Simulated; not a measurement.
# Charge state −1 of Nb_Si in SiC (P6_3mc), part 2 of 2

One charge state (−1) of a substitutional impurity in SiC (P6_3mc), run in a cell of 108 host atoms with 1 Si taken out and 1 Nb put in.

Plane-wave PAW DFT, r2SCAN; relaxation and single points of a defect supercell at fixed charge in a uniform background.

So far: The structure; Relaxing the atoms, r2SCAN.

### Step 3. Levels and charges at this geometry

Level of this step: plane-wave PAW DFT, r2SCAN; single point of a charged defect supercell on the structure relaxed with r2SCAN; PAW set soft_1.

The relaxed structure is kept and the sampling changed to a 2×2×2 shifted mesh. This run also reports how far each state near the gap is spread, and the spin density at the nuclei.

The sampling is now a 2×2×2 shifted mesh.

qm1_M2.point/input.yaml

```yaml
crystal:
  checkpoint: "../qm1_M2.relax.run"
  host: checkpoint
total_charge: -1
basis:
  ecutwfc: 500
  xc_grid: 2
hamiltonian:
  xc: r2scan
  pseudopotentials: { kind: paw, paw: { folder: soft_1 } }
kpoints:
  mp_grid: { grid: [2, 2, 2], shift: [0.5, 0.5, 0.5] }
magnetization:
  spin_polarized: true
  initial_magnetization: 2
  spin_locking: { lock_magnetization: hard }
scf:
  occupations: { method: fermi_dirac, width: 0.01 }
  max_iter: 100
output:
  forces: true
  eigenvalues: true
  charged_corrections:
    epsilon: [7.09, 7.09, 7.35]
    static_epsilon: [10.43, 10.43, 10.95]
    defect_position: [0.666667, 0.666667, 0.499722]
  eigenstates: { localisation: true }
  populations: true
  efg: {}
  band_densities: [{ bands: [v1, v1] }, { bands: [c1, c1] }]
  write_density: true
  write_potential: true
  volumetric_format: npy
  elf: true
checkpoint:
  read: "../qm1_M2.relax.run"
  write: "../qm1_M2.point.run"
  compress: false
  write_wavefunctions: false
  write_every: 100000
```

Launch:

```
$ dft run input.yaml --threads 4 --pin off --max-ram 15073MiB --backend cpu --events-out ev --progress --plain --runs-dir out
```

Numbers of over 12 decimals in the logs are rounded to 6 here.

Log:

```text
[...]
crystal.checkpoint: the structure is that of <dir>, a `relax` run, at its step 10: its result, under r2scan at a charge of -1 e; 108 atoms read, 0 with a starting moment; crystal.structure_sha256 for this input is
Nb: output.efg is read without spin–orbit coupling, which moves field gradients at and beside such atoms by some per cent and up to a factor of two; PAW files take it under magnetization.noncollinear and magnetization.spin_orbit
[...]
Crystal: 108 atoms, lattice volume = 1116.095 Å³
Basis set: ecut = 500 eV, 28399 PW (Γ), exchange–correlation on 144×144×240 points (8 copies of the dense FFT grid, shifted against one another)
Bands: 330, of which v1, the nominal top of the filled ones, is band 221 counted from 1 (220 counted from 0)
Symmetry: 1 space group operations
[...]
k-points: 4 of 8 (time reversal used)
[...]
Stability of the state it starts from, as read at its close in the collinear treatment: not read, because the mixer in use, unlike msr1, does not test its closes by its own steps (another_mixer); its run was given moments
Starting moments: Σ|m| = 2 μB on 108 of 108 sites; this step starts from the density that it was given
[...]
SCF iter  11: F=-52041.101296 eV  HF=-52041.101296 eV  |F-HF|=7.36e-9  |Δ(HF+E_count)|=   4.98e-8  Δρ=9.36e-7 (↑9.36e-7 ↓8.36e-7)  dr2=2.68e-8  dr2_τ=2.70e-10  dr2_m=1.11e-9  M=2.000 μB ∫|m|=2.172 μB  ethr=2.26e-11  ⟨swp⟩=11.9  Hψ=15156  notcnv=0
SCF 1 converged in 11 iterations: F = -52041.101296 eV  dr2 = 2.68e-8
[...]
this state was not tested for a lower state beside it, because the mixer in use, unlike msr1, does not test its closes by its own steps (another_mixer; see scf.mixing.algorithm and scf.lower_state_search)
SCF converged after 11 iterations
Magnetization: 2.0000 μB (222.0000 up, 220.0000 down)
Absolute magnetization: 2.1752 μB (∫|ρ↑−ρ↓|, with the PAW one-centre terms)
[...]
Per-site moments (μB) at R_I (Å): [(0.000159151, 0.776976), (0.0012117, 0.775859), (0.00134716, 0.777847), [... 105 left out ...]
Free energy (F): -52041.101296 eV
[...]
Internal energy: -52041.101078 eV  (E = F + TS)
E sigma→0 (E₀):  -52041.101187 eV
Entropy (-TS):   -0.000218 eV (-0.002 meV/atom)
Fermi energy:    12.052201 (↑ 12.052300, ↓ 10.809828) eV
[...]
--- Forces (eV/Å), atoms counted from 1 ---
  atom   1  Si     0.04979960    -0.02219955     0.02361608
  atom   2  Si    -0.04969076     0.03723569     0.05958791
  [... 2 atoms left out ...]
  atom   5  Si    -0.06563517    -0.03895467    -0.07829200
  [... 23 atoms left out ...]
  atom  29  Si     0.06589492    -0.02631293     0.05072126
  [... 23 atoms left out ...]
  atom  53  Si     0.03985946     0.08331573    -0.05029425
  [... 5 atoms left out ...]
  atom  59  C     -0.04488579    -0.00952712    -0.08962408
  [... 5 atoms left out ...]
  atom  65  Si     0.00745043    -0.08179272     0.07749870
  [... 5 atoms left out ...]
  atom  71  C     -0.03569736     0.01990140    -0.09986162
  [... 17 atoms left out ...]
  atom  89  Si     0.03468247    -0.04906458     0.05655278
  [... 11 atoms left out ...]
  atom 101  Nb    -0.00150556     0.04845235     0.21078747
  [... 2 atoms left out ...]
  atom 104  C      0.19280342    -0.10348365    -0.08704930
  [... 2 atoms left out ...]
  atom 107  C     -0.03711645     0.01237916    -0.09509075
  [... 1 atom left out ...]
  max |Σ_I F_I| component: 7.46e-2 eV/Å
--- PAW observables at the nuclei: V_zz in 10²¹ V/m², potentials from the cell's mean, atoms counted from 1 ---
  [... 8 lines on atoms farther from the defect left out ...]
  atom   5  Si V_zz =    +0.980937   η = 0.6765   by run symmetry: allowed
            electrostatic potential = -1361.869936 V   contact ρ = 12850.705296 e/Å³   contact ρ_s (e/Å³): all electrons +0.280568, valence +0.275980
  [... 46 lines on atoms farther from the defect left out ...]
  atom  29  Si V_zz =    +1.007798   η = 0.8544   by run symmetry: allowed
[...]
atom  53  Si V_zz =    +0.948120   η = 0.6704   by run symmetry: allowed
[...]
atom  59  C  V_zz =    -1.452886   η = 0.0503   by run symmetry: allowed
[...]
atom  65  Si V_zz =    +1.024236   η = 0.7996   by run symmetry: allowed
[...]
atom  71  C  V_zz =    -1.323250   η = 0.0582   by run symmetry: allowed
[...]
atom  89  Si V_zz =    +0.988430   η = 0.8431   by run symmetry: allowed
[...]
atom 101  Nb V_zz =    -4.018758   η = 0.0262   by run symmetry: allowed
[...]
atom 104  C  V_zz =    -1.671445   η = 0.0031   by run symmetry: allowed
[...]
atom 107  C  V_zz =    -1.414532   η = 0.0449   by run symmetry: allowed
[...]
F Makov-Payne    = n/a  (the rows are of the electrons' constant alone; dft place-levels tells what screens the charge)
[...]
--- Band table (eV; the first three rows and the last of 8) ---
[...]
[... further k-points left out ...]
--- Löwdin populations: 108 sites ---
  site symbol       q [e]    m [muB]
     0     Si      2.9392     0.0007
     1     Si      2.9442     0.0046
  [... 2 atoms left out ...]
     4     Si      2.9590     0.0226
  [... 23 atoms left out ...]
    28     Si      2.9599     0.0259
  [... 23 atoms left out ...]
    52     Si      2.9593     0.0228
  [... 5 atoms left out ...]
    58      C      4.9462    -0.0206
  [... 5 atoms left out ...]
    64     Si      2.9609     0.0270
  [... 5 atoms left out ...]
    70      C      4.9441    -0.0223
  [... 17 atoms left out ...]
    88     Si      2.9601     0.0256
  [... 11 atoms left out ...]
   100     Nb     12.2819     1.4297
  [... 2 atoms left out ...]
   103      C      4.9644    -0.0069
  [... 2 atoms left out ...]
   106      C      4.9472    -0.0202
  [... 1 atom left out ...]
  spilling = 0.010166 (of n_electrons = 442.000000)
--- Band densities, each state counted as filled ---
  window                                       electrons  max residual (eV)  cut levels
  bands: [v1, v1]                    1.000000 + 1.000000             1.8e-4           0
  bands: [c1, c1]                    1.000000 + 1.000000             1.7e-4           0
```

Wall time 9.5 min (4 threads of Arm Neoverse V1, shared host); peak memory 9.3 GiB.

The column dr2 measures how far the density is from self-consistency, as an energy; F and HF (Harris–Foulkes) agree once it is small.

Under r2SCAN at a 2×2×2 shifted mesh the largest force component on this structure is 0.21 eV/Å, so it isn't at rest in these settings.

States next to the filling edge at the first k-point, on the run's own zero (eigenstates.tsv). The participation number counts the atoms that a state is spread over, of 108; bands count from 0.

```tsv
spin	band	energy (eV)	occupation	participation	largest share on	share
down	214	9.026	1.00	63.6	C104	0.04
down	215	9.031	1.00	61.3	C107	0.05
down	216	9.162	1.00	55.9	C104	0.05
down	217	9.210	1.00	41.1	C107	0.11
down	218	9.291	1.00	24.4	C71	0.12
down	219	9.417	1.00	18.4	C104	0.16
down	220	12.296	0.00	80.1	Nb101	0.05
down	221	12.344	0.00	89.2	Nb101	0.03
down	222	12.585	0.00	78.3	Nb101	0.05
down	223	12.635	0.00	74.5	Nb101	0.06
down	224	12.859	0.00	88.4	Nb101	0.05
up	216	9.127	1.00	59.3	C59	0.05
up	217	9.173	1.00	53.0	C107	0.07
up	218	9.242	1.00	38.0	C59	0.07
up	219	9.353	1.00	24.4	C104	0.14
up	220	11.813	1.00	4.3	Nb101	0.47
up	221	11.995	1.00	4.2	Nb101	0.48
up	222	12.228	0.00	64.1	Nb101	0.08
up	223	12.346	0.00	71.8	Nb101	0.07
up	224	12.662	0.00	65.8	Nb101	0.07
up	225	12.710	0.00	60.0	Nb101	0.09
up	226	12.843	0.00	65.2	Nb101	0.08
```

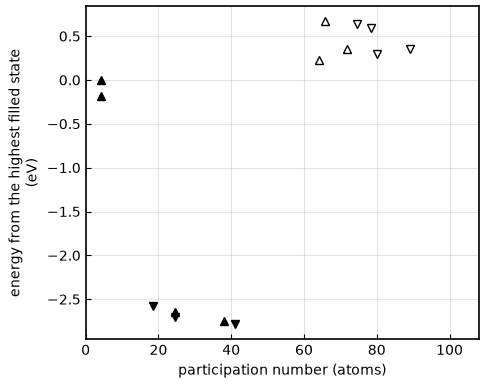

States next to the filling edge at the first k-point: energy against spread. Filled marks are occupied, open marks empty; triangles up and down are the spins.

Under r2SCAN at the first k-point of a 2×2×2 shifted mesh, the highest filled state is spin up, spread over 4 of 108 atoms, and the lowest empty one, 0.23 eV above it, is spin up, spread over 64 of 108 atoms.

Valence electrons by atom (Löwdin), nearest atoms first, with the excess over far atoms of the same element, which can also hold differences between inequivalent host sites (the log counts sites from 0):

```tsv
atom	distance from the centre (Å)	electrons	excess
Nb101	0.09	12.282	-
C71	2.05	4.944	-0.039
C107	2.05	4.947	-0.036
C59	2.06	4.946	-0.037
C104	2.16	4.964	-0.019
Si29	3.08	2.960	0.012
Si89	3.09	2.960	0.012
Si5	3.09	2.959	0.011
```

The largest moments in the atoms' spheres: Nb101 0.65, Si65 0.01, Si77 0.01, Si29 0.01, C71 -0.01, Si89 0.01 μB.

Contact couplings A = (2/3) μ0 ge μB gN μN ρs / (2S h), for each element's most abundant magnetic isotope:

```tsv
atom	isotope	distance from the centre (Å)	contact spin density (e/Å³)	A (MHz)
Nb101	93Nb	0.09	-2.31	-187.6
Si63	29Si	3.11	0.410	-27.0
Si99	29Si	3.11	0.388	-25.5
Si51	29Si	3.11	0.380	-25.0
Si65	29Si	3.10	0.341	-22.4
Si77	29Si	3.10	0.336	-22.1
Si29	29Si	3.08	0.334	-22.0
Si89	29Si	3.09	0.329	-21.7
Si53	29Si	3.10	0.281	-18.5
Si5	29Si	3.09	0.281	-18.5
```

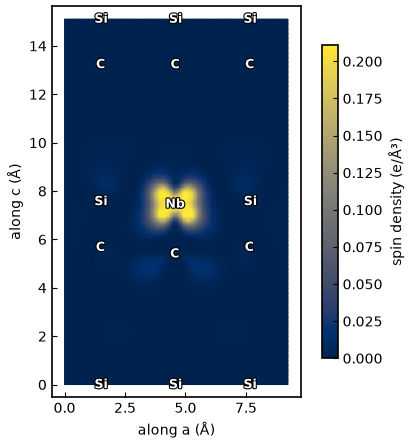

Spin density in the ac plane at fractional y = 0.667, through the centre, with atoms of Si and C and Nb within 0.45 Å of it.

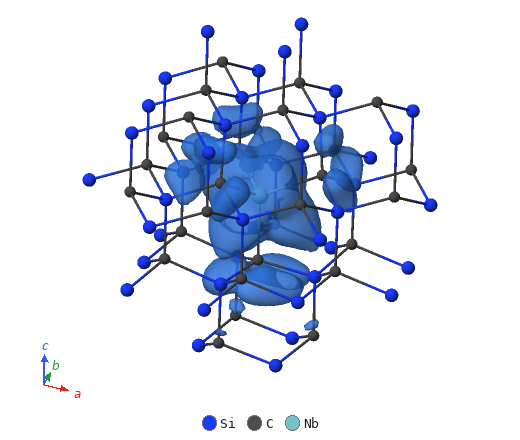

Surface of spin density = 0.0088 e/Å³, which holds about 70 % of the integral of its size. Atoms within 5.5 Å of the centre are drawn.

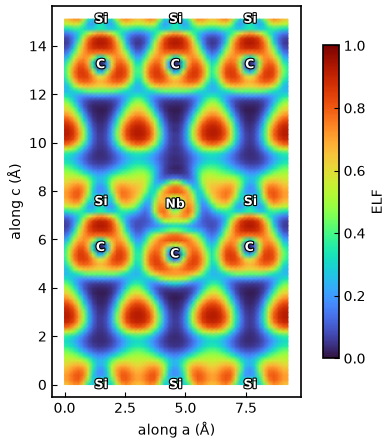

ELF in the ac plane at fractional y = 0.667, through the centre, with atoms of Si and C and Nb within 0.45 Å of it. It is the smooth field of the valence electrons, not physical close to the nuclei.

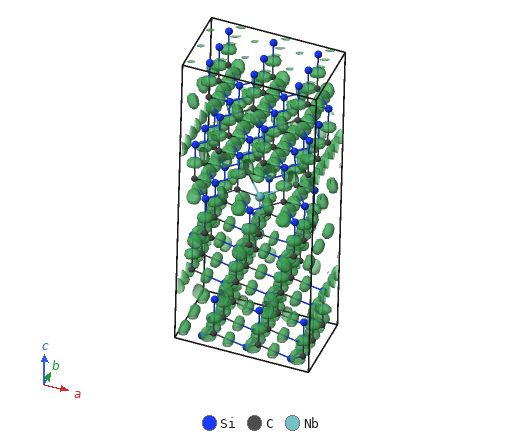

Surface of ELF = 0.85.

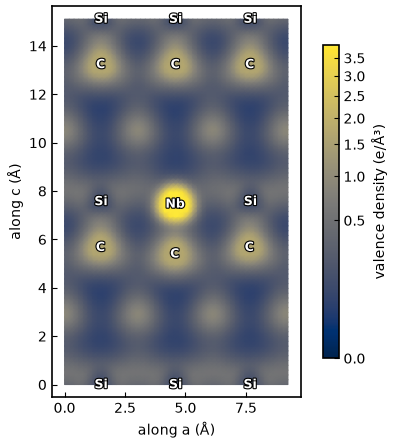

Valence density in the ac plane at fractional y = 0.667, through the centre, with atoms of Si and C and Nb within 0.45 Å of it. It is the smooth field of the valence electrons, not physical close to the nuclei. The colour scale is stretched toward low values.

From the caveats of place-levels on the r2SCAN run of this state at a 2×2×2 shifted mesh, each cut to its opening words:

- charge −1 (2 μB): a band-filling correction moves a carrier to the host's band edge, which changes its energy by -0.058 eV
- charge −1 (2 μB): flagged: stability check not made

### Step 4. Summary of results

* charge: −1
* total moment: 2.00 μB, locked in the input
* energy gained in the first finished relaxation of this state as set up: 4.73 eV, from the randomly displaced start
* largest displacement from the ideal sites: 0.27 Å
* neighbours of Nb101: C 2.07, C 2.08, C 2.09, C 2.09, Si 3.04, Si 3.05, Si 3.06, Si 3.08, Si 3.08, Si 3.09, Si 3.10, Si 3.10, Si 3.11 Å
* move of Nb101 off its site: 0.09 Å
* highest filled state at the first k-point: spin up, spread over 4 of 108 atoms
* lowest empty state at the first k-point: 0.23 eV above it, spin up, spread over 64 of 108 atoms

**Reading.** At charge −1 the cell relaxes by 4.73 eV from its start (a figure that depends in part on that start) in its first finished relaxation; after the last one (r2SCAN) atoms stand up to 0.27 Å from the ideal sites; at the first k-point the highest filled state is spread over 4 of 108 atoms and the lowest empty one lies 0.23 eV above it. place-levels (r2SCAN) holds charge −1 at 2 μB (lowest) and 0 μB (0.34 eV over the lowest), and puts (0/−1) at 2.37 eV (with band filling) above the valence top, with a gap of 2.37 eV. The energy fell by 4.728 eV from the randomly displaced start; against the sites as typed, C104 ends farthest off, by 0.27 Å, once the mean shift is taken out. Against a neutral run at the same places, place-levels reads the difference in charge as narrow (1.22 Å where it is widest against the cell, wide from 1.39 Å); the carrier so read can be that of either run. Under r2SCAN at a 2×2×2 shifted mesh, the place-levels run that reads this state adds a band-filling term of -0.06 eV, which it does where it finds carriers beyond a band edge of the host. What this leaves open: r2SCAN makes the gap too small and tends to spread out bound carriers; force components of up to 0.21 eV/Å remain in a run at the final settings.

[Logs are printed without paths, hosts, clocks, repeated set-up lines and the standing remarks that a program may print on its own settings, such as how far it seeks lower states.]

[Hosts, paths, dates, database ids (printed as entryN), source tags and the programs' standing remarks are cut or masked in the printed files.]

[A defect's name tells the site on which it was built; relaxed atoms can leave that site.]

[For some hosts the program warned that the k-mesh of the response run may be too coarse for force constants and the static dielectric constant; such warnings are not shown here.]
